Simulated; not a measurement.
## Run report: P8F, single-point calculation (part 1 of 2)

- system: P8F (slab, 9 atoms in the cell)
- method: DFT PBEsol, scalar-relativistic, plane waves, PAW, no spin polarisation

The structure derives from an entry of the Crystallography Open Database. It belongs to a series of runs on one base structure; here: F lifted by +3.00 A from its best place.

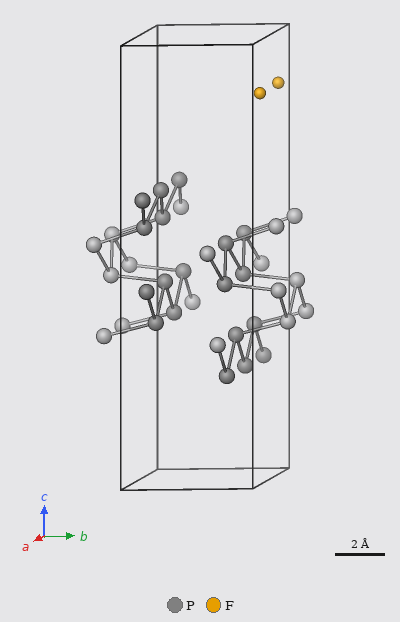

Figure 1. The structure (ball-and-stick view of the 2 × 1 repeat of the cell, with the vacuum cut short, seen slightly off an axis; neighbours outside the cell are drawn fainter). An atom can appear more than once, as a periodic image.

The input
```yaml
crystal:
  lattice:
    - [3.3174136595, 0.0, 0.0]
    - [-1.6587068297, 5.1453554183, 0.0]
    - [0.0, 0.0, 26.7826170896]
  atoms:
    - { symbol: P, position: [0.8947174794, 0.7894349588, 0.3173700304] }
    - { symbol: P, position: [0.3947174794, 0.7894349588, 0.3728857518] }
    - { symbol: P, position: [0.6052825206, 0.2105650412, 0.3957263359] }
    - { symbol: P, position: [0.1052825206, 0.2105650412, 0.4512420574] }
    - { symbol: P, position: [0.8866622902, 0.7727546435, 0.4584545273] }
    - { symbol: P, position: [0.3536702921, 0.7066166989, 0.5128366865] }
    - { symbol: P, position: [0.5589677114, 0.1168628582, 0.5414357019] }
    - { symbol: P, position: [0.0893743387, 0.1778451265, 0.5914706604] }
    - { symbol: F, position: [0.0893743387, 0.9278451265, 0.7390228945] }
basis:
  ecutwfc: 420
kpoints:
  mp_grid: { grid: [9, 6, 1] }
hamiltonian:
  xc: pbesol
scf:
  occupations: { method: gaussian, width: 0.1 }
output:
  forces: true
  stress: true
  eigenvalues: true
  write_density: true
  write_potential: true
  elf: true
  volumetric_format: npy
efield:
  axis: 3
  dipole_correction: true
  ramp_width: 0.04
```

Machine: 1 thread of Intel Xeon (Emerald Rapids), 16 GiB of memory available, shared host.

Launched with:
```bash
dft run input.yaml --threads 1 --pin off --max-ram 3072MiB --backend cpu --events-out ev --progress --plain --runs-dir out
```

What the program printed
```
Engine: dft, x86_64-unknown-linux-gnu
Pseudopotentials: kind: paw
Pseudopotential: P, paw, valence charge 5, recommended cutoff 420 eV (normal), P.paw
Pseudopotential: F, paw, valence charge 7, recommended cutoff 420 eV (normal), F.paw
Functional definition: PBEsol
  exchange = pbesol_x
  correlation = pbesol_c
Crystal: 9 atoms, lattice volume = 457.160 Å³
Basis set: ecut = 420 eV, 8905 PW (Γ), exchange–correlation on 48×80×360 points (8 copies of the dense FFT grid, shifted against one another)
Bands: 33, of which v1, the nominal top of the filled ones, is band 24 counted from 1 (23 counted from 0)
Symmetry: 1 space group operations
Space group: P1 (ITA 1), of the structure as read, at distance tolerance 7.7e-5 Å
k-points: 28 of 54 (time reversal used)
Non-local potential: P, projectors of the file, l = 0: 2, l = 1: 2, l = 2: 2
Non-local potential: F, projectors of the file, l = 0: 2, l = 1: 2, l = 2: 1
PAW form: soft (Blöchl's): semilocal exchange-correlation on the pseudo side does not see the compensation charge
PAW frozen core: P, regenerated for the run's functional, and the local potential with it (the file was generated under x = pbe(κ = 0.804, μ = 0.2195149727645171), c = pbe(β = 0.06672455060314922))
PAW frozen core: F, regenerated for the run's functional, and the local potential with it (the file was generated under x = pbe(κ = 0.804, μ = 0.2195149727645171), c = pbe(β = 0.06672455060314922))
PAW one-centre angular grid: P, 110 points (default); XC on 64 Gauss nodes
PAW one-centre angular grid: F, 110 points (default); XC on 64 Gauss nodes
Initial density: superposition of atomic densities (neutral atoms: chi_scale 0, normalization atom), corrected by the library's trained network
Initial wavefunctions: pseudopotential atomic-orbital guess
Functional: x = pbesol(κ = 0.804, μ = 0.12345679012345678), c = pbesol(β = 0.046)
SCF iter   1: F=—  HF=-6718.490303 eV  |F-HF|=—  |Δ(HF+E_count)|=         —  Δρ=3.46e-2  dr2=2.57e1  ethr=1.77e-3  p=-0.083 e·Å  D=-3.30e-2 V/Å  ΔV_dip=0.88 eV  dr2_dipole=1.48e1  V_vac-E_F(+/−)=6.78/5.89 eV  ⟨swp⟩=11.7  Hψ=6730  notcnv=0
efield: sawtooth ramp at fractional position 0.0082 (placed from the atoms, in the widest stretch of the axis that holds none; the zero of the levels goes with the place), width 0.0400; the density the first Hamiltonian is built on has a dipole p = -0.083 e·Å; the dipole correction subtracts the counter field D = -3.30e-2 V/Å, which shifts the + side's vacuum level by +0.88 eV against the − side's; the planar-averaged density in the ramp window peaks in size at 2.4e-6 e/Å³
preconditioner: auto → LDOS  [metal: Δε(μ)=0.025 eV  Ē_g=8.571 eV  σ=0.100 eV  W_gap=0.14  n_scr=40 (ndim 8)  ℏωp=11.7 eV  f_vac=0.566  D(μ)=4.47/eV (n_scr^D=20)  β→1.0]
SCF iter   2: F=—  HF=-6937.955096 eV  |F-HF|=—  |Δ(HF+E_count)|=    2.19e2  Δρ=2.93e-1  dr2=1.69e3  ethr=1.77e-3  p=-3.154 e·Å  D=-1.25e0 V/Å  ΔV_dip=33.44 eV  dr2_dipole=7.41e2  V_vac-E_F(+/−)=36.05/2.61 eV  ⟨swp⟩=9.1  Hψ=4235  notcnv=0  defer=85  recentre
SCF iter   3: F=—  HF=-6715.165722 eV  |F-HF|=—  |Δ(HF+E_count)|=    2.23e2  Δρ=2.52e-2  dr2=1.64e1  ethr=1.77e-3  p=-0.378 e·Å  D=-1.50e-1 V/Å  ΔV_dip=4.01 eV  dr2_dipole=7.83e0  V_vac-E_F(+/−)=9.80/5.79 eV  ⟨swp⟩=5.4  Hψ=3011  notcnv=0  defer=74
SCF iter   4: F=—  HF=-6725.422128 eV  |F-HF|=—  |Δ(HF+E_count)|=    1.03e1  Δρ=1.87e-1  dr2=7.09e2  ethr=1.77e-3  p=-0.726 e·Å  D=-2.87e-1 V/Å  ΔV_dip=7.70 eV  dr2_dipole=3.15e2  V_vac-E_F(+/−)=10.93/3.23 eV  ⟨swp⟩=3.4  Hψ=2150  notcnv=0  defer=51  recentre
SCF iter   5: F=—  HF=-6715.733748 eV  |F-HF|=—  |Δ(HF+E_count)|=    9.69e0  Δρ=6.81e-2  dr2=7.87e1  ethr=1.77e-3  p=-0.509 e·Å  D=-2.01e-1 V/Å  ΔV_dip=5.39 eV  dr2_dipole=3.54e1  V_vac-E_F(+/−)=10.18/4.79 eV  ⟨swp⟩=2.5  Hψ=1247  notcnv=0  defer=45
SCF iter   6: F=—  HF=-6715.604622 eV  |F-HF|=—  |Δ(HF+E_count)|=   1.29e-1  Δρ=2.80e-2  dr2=1.81e1  ethr=1.77e-3  p=-0.351 e·Å  D=-1.39e-1 V/Å  ΔV_dip=3.72 eV  dr2_dipole=8.76e0  V_vac-E_F(+/−)=9.47/5.75 eV  ⟨swp⟩=2.0  Hψ=1231  notcnv=0  defer=47
SCF iter   7: F=—  HF=-6714.915964 eV  |F-HF|=—  |Δ(HF+E_count)|=   6.89e-1  Δρ=2.54e-2  dr2=6.93e0  ethr=1.77e-3  p=-0.477 e·Å  D=-1.89e-1 V/Å  ΔV_dip=5.06 eV  dr2_dipole=3.42e0  V_vac-E_F(+/−)=10.31/5.26 eV  ⟨swp⟩=1.0  Hψ=1148  notcnv=0  defer=47
SCF iter   8: F=—  HF=-6714.922379 eV  |F-HF|=—  |Δ(HF+E_count)|=   6.42e-3  Δρ=1.86e-2  dr2=7.89e0  ethr=1.77e-3  p=-0.438 e·Å  D=-1.73e-1 V/Å  ΔV_dip=4.65 eV  dr2_dipole=3.61e0  V_vac-E_F(+/−)=10.21/5.57 eV  ⟨swp⟩=1.0  Hψ=1148  notcnv=0  defer=47
SCF iter   9: F=—  HF=-6714.851633 eV  |F-HF|=—  |Δ(HF+E_count)|=   7.07e-2  Δρ=1.36e-2  dr2=7.73e-1  ethr=1.77e-3  p=-0.467 e·Å  D=-1.85e-1 V/Å  ΔV_dip=4.95 eV  dr2_dipole=2.86e-1  V_vac-E_F(+/−)=10.30/5.36 eV  ⟨swp⟩=1.0  Hψ=864  notcnv=0  defer=47
SCF iter  10: F=—  HF=-6714.833005 eV  |F-HF|=—  |Δ(HF+E_count)|=   1.86e-2  Δρ=4.54e-3  dr2=1.81e-1  ethr=1.64e-3  p=-0.469 e·Å  D=-1.86e-1 V/Å  ΔV_dip=4.98 eV  dr2_dipole=2.04e-3  V_vac-E_F(+/−)=10.33/5.36 eV  ⟨swp⟩=1.0  Hψ=1148  notcnv=0  defer=47
SCF iter  11: F=—  HF=-6714.831791 eV  |F-HF|=—  |Δ(HF+E_count)|=   1.21e-3  Δρ=6.79e-3  dr2=1.89e-1  ethr=3.85e-4  p=-0.479 e·Å  D=-1.90e-1 V/Å  ΔV_dip=5.08 eV  dr2_dipole=3.27e-2  V_vac-E_F(+/−)=10.37/5.30 eV  ⟨swp⟩=1.0  Hψ=864  notcnv=0  defer=52
SCF iter  12: F=—  HF=-6714.845428 eV  |F-HF|=—  |Δ(HF+E_count)|=   1.36e-2  Δρ=1.28e-2  dr2=3.48e0  ethr=3.85e-4  p=-0.475 e·Å  D=-1.88e-1 V/Å  ΔV_dip=5.03 eV  dr2_dipole=1.52e0  V_vac-E_F(+/−)=10.40/5.37 eV  ⟨swp⟩=1.0  Hψ=864  notcnv=0  defer=52  recentre
SCF iter  13: F=—  HF=-6714.849482 eV  |F-HF|=—  |Δ(HF+E_count)|=   4.05e-3  Δρ=1.63e-2  dr2=4.99e0  ethr=3.85e-4  p=-0.498 e·Å  D=-1.97e-1 V/Å  ΔV_dip=5.28 eV  dr2_dipole=2.63e0  V_vac-E_F(+/−)=10.44/5.17 eV  ⟨swp⟩=1.0  Hψ=1118  notcnv=0  defer=50
SCF iter  14: F=—  HF=-6714.817797 eV  |F-HF|=—  |Δ(HF+E_count)|=   3.17e-2  Δρ=4.89e-3  dr2=1.04e-1  ethr=3.85e-4  p=-0.487 e·Å  D=-1.93e-1 V/Å  ΔV_dip=5.16 eV  dr2_dipole=3.90e-2  V_vac-E_F(+/−)=10.45/5.29 eV  ⟨swp⟩=1.0  Hψ=889  notcnv=0  defer=49
SCF iter  15: F=—  HF=-6714.814656 eV  |F-HF|=—  |Δ(HF+E_count)|=   3.14e-3  Δρ=1.18e-3  dr2=2.20e-3  ethr=2.22e-4  p=-0.494 e·Å  D=-1.96e-1 V/Å  ΔV_dip=5.24 eV  dr2_dipole=1.76e-4  V_vac-E_F(+/−)=10.49/5.25 eV  ⟨swp⟩=1.0  Hψ=1094  notcnv=0  defer=50
SCF iter  16: F=—  HF=-6714.814688 eV  |F-HF|=—  |Δ(HF+E_count)|=   3.24e-5  Δρ=1.43e-3  dr2=7.36e-3  ethr=4.69e-6  p=-0.497 e·Å  D=-1.97e-1 V/Å  ΔV_dip=5.27 eV  dr2_dipole=2.79e-3  V_vac-E_F(+/−)=10.51/5.24 eV  ⟨swp⟩=2.0  Hψ=1138  notcnv=0  defer=50
SCF iter  17: F=—  HF=-6714.814553 eV  |F-HF|=—  |Δ(HF+E_count)|=   1.35e-4  Δρ=4.54e-4  dr2=3.08e-4  ethr=4.69e-6  p=-0.497 e·Å  D=-1.97e-1 V/Å  ΔV_dip=5.27 eV  dr2_dipole=1.49e-5  V_vac-E_F(+/−)=10.52/5.25 eV  ⟨swp⟩=1.0  Hψ=862  notcnv=0  defer=50
SCF iter  18: F=—  HF=-6714.814541 eV  |F-HF|=—  |Δ(HF+E_count)|=   1.23e-5  Δρ=2.05e-4  dr2=7.64e-5  ethr=6.56e-7  p=-0.498 e·Å  D=-1.97e-1 V/Å  ΔV_dip=5.28 eV  dr2_dipole=6.99e-8  V_vac-E_F(+/−)=10.53/5.25 eV  ⟨swp⟩=1.4  Hψ=908  notcnv=0  defer=50
SCF iter  19: F=—  HF=-6714.814546 eV  |F-HF|=—  |Δ(HF+E_count)|=   5.79e-6  Δρ=1.26e-4  dr2=5.89e-5  ethr=1.63e-7  p=-0.498 e·Å  D=-1.97e-1 V/Å  ΔV_dip=5.28 eV  dr2_dipole=3.69e-5  V_vac-E_F(+/−)=10.53/5.25 eV  ⟨swp⟩=1.6  Hψ=1010  notcnv=0  defer=50
SCF iter  20: F=—  HF=-6714.814545 eV  |F-HF|=—  |Δ(HF+E_count)|=   1.00e-6  Δρ=1.17e-4  dr2=1.81e-5  ethr=1.25e-7  p=-0.498 e·Å  D=-1.97e-1 V/Å  ΔV_dip=5.28 eV  dr2_dipole=3.32e-6  V_vac-E_F(+/−)=10.54/5.25 eV  ⟨swp⟩=1.1  Hψ=885  notcnv=0  defer=50
SCF iter  21: F=—  HF=-6714.814545 eV  |F-HF|=—  |Δ(HF+E_count)|=   7.87e-7  Δρ=3.01e-5  dr2=4.33e-6  ethr=3.85e-8  p=-0.499 e·Å  D=-1.97e-1 V/Å  ΔV_dip=5.29 eV  dr2_dipole=1.61e-6  V_vac-E_F(+/−)=10.54/5.25 eV  ⟨swp⟩=2.0  Hψ=964  notcnv=0  defer=50
SCF iter  22: F=—  HF=-6714.814545 eV  |F-HF|=—  |Δ(HF+E_count)|=   3.91e-7  Δρ=3.13e-5  dr2=1.75e-6  ethr=9.22e-9  p=-0.499 e·Å  D=-1.97e-1 V/Å  ΔV_dip=5.29 eV  dr2_dipole=6.27e-7  V_vac-E_F(+/−)=10.54/5.25 eV  ⟨swp⟩=1.6  Hψ=915  notcnv=0  defer=50
SCF iter  23: F=—  HF=-6714.814545 eV  |F-HF|=—  |Δ(HF+E_count)|=   1.91e-8  Δρ=7.28e-6  dr2=1.40e-7  ethr=3.73e-9  p=-0.499 e·Å  D=-1.97e-1 V/Å  ΔV_dip=5.29 eV  dr2_dipole=2.15e-8  V_vac-E_F(+/−)=10.54/5.25 eV  ⟨swp⟩=2.0  Hψ=1037  notcnv=0  defer=50
SCF iter  24: F=-6714.814545 eV  HF=-6714.814545 eV  |F-HF|=7.11e-8  |Δ(HF+E_count)|=   6.62e-8  Δρ=3.04e-6  dr2=5.93e-8  ethr=2.13e-10  p=-0.499 e·Å  D=-1.97e-1 V/Å  ΔV_dip=5.29 eV  dr2_dipole=6.23e-10  V_vac-E_F(+/−)=10.54/5.25 eV  ⟨swp⟩=20.8  Hψ=9225  notcnv=0
SCF 1 converged in 24 iterations: F = -6714.814545 eV  dr2 = 5.93e-8
  greatest PAW one-centre occupation: 0.937 electrons in one spin orbital (limit 2), on the F atom at site 8 (counted from 0), in its partial waves of l = 0
```

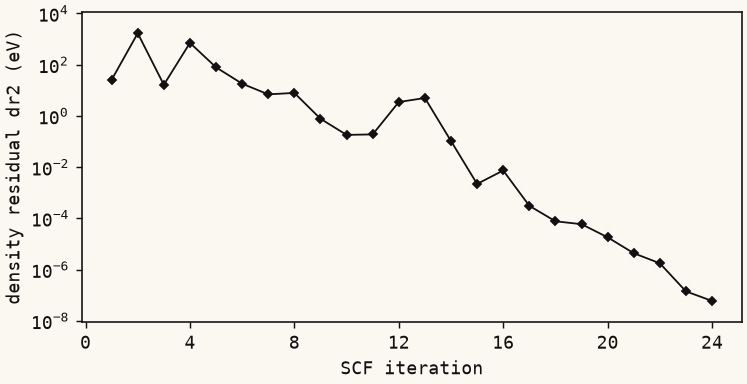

Figure 2. Convergence of the self-consistent field: density residual dr2 against the SCF iteration. The residual falls unevenly and jumps up by a factor of two or more 4 times on the way down.

Cost: the PBEsol single point behind this (9 atoms in its input) needed 47 s on one thread of Intel Xeon Platinum 8559C (Emerald Rapids). The machine was shared, and the program was a development build.
